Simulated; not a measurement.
# Optical absorption of LiCl by PBE, PBEsol and r²SCAN

LiCl, cubic, space group Fm3̄m (No. 225), a = 5.143 Å. The same cell was run with PBE, PBEsol and r²SCAN on 12 × 12 × 12 k-points with the bands interpolated in between, from independent transitions between the bands. The plot shows ε₂.

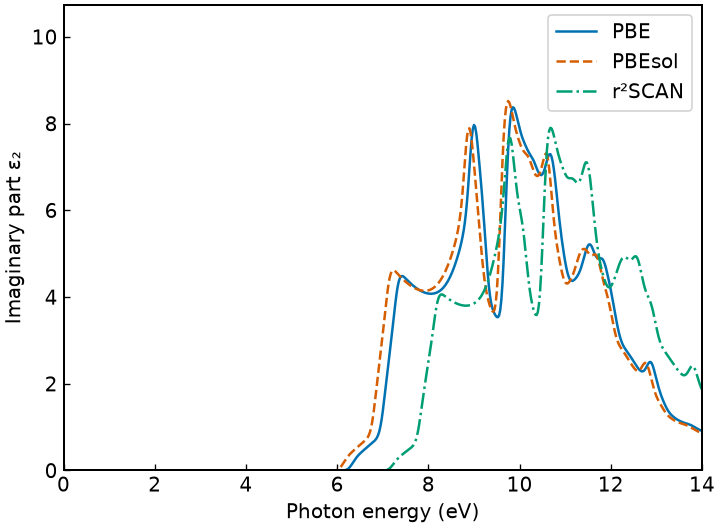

```
functional  smallest vertical gap (eV)    ε∞
       PBE                        6.29  3.23
    PBEsol                        6.09  3.31
    r²SCAN                        7.18  2.99
```

r²SCAN opens the widest vertical gap, 7.18 eV, 1.09 eV more than PBEsol, and has the lowest ε∞. Moved up by 0.95 eV, the curve of PBEsol stays within 15 % of the tallest peak from that of r²SCAN. No excitons are included, and in a crystal with so wide a gap they dominate the measured onset. Local fields are left out. All of these functionals as a rule give too small a gap.

Values given without a source come from calculations.

Measured cost of the runs behind these results (SCF, optical response and bands, LiCl, 2 atoms, k-mesh 8×8×8, dense mesh 12×12×12), all on 4 threads of Intel Xeon Platinum 8559C (Emerald Rapids), shared host:

| level | cutoff | wall time |
| --- | --- | --- |
| PBEsol | 420 eV | 2 s |
| r2SCAN | 500 eV | 3.5 s |
| PBE | 420 eV | 2 s |
